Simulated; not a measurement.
# PbO: zone-centre modes as displacements

PbO (space group P4/nmm, No. 129), a = 4.035 Å and c = 4.995 Å. The arrows show how the atoms move in one of the vibrations at the zone centre; half a period later all arrows turn round. Modes computed with PBE+D3(BJ) by linear response (a plane-wave cutoff of 420 eV and 6 × 6 × 6 k-points), at the computed lattice constants.

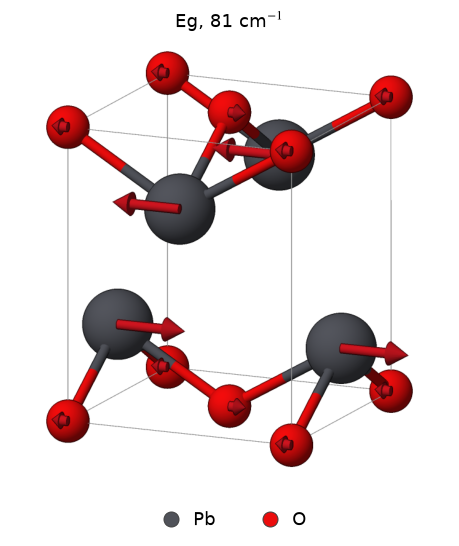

The Eg mode at 81 cm⁻¹ is twofold, so the motion can also point elsewhere; in it Pb has 100 % of the kinetic energy.

Cost of the run (DFPT phonons, PBE+D3(BJ), PbO, 4 atoms, k-mesh 6×6×6, cutoff 420 eV): 33 s of wall time on 4 threads of Intel Xeon at 2.50GHz (Skylake/Cascade Lake), shared host.
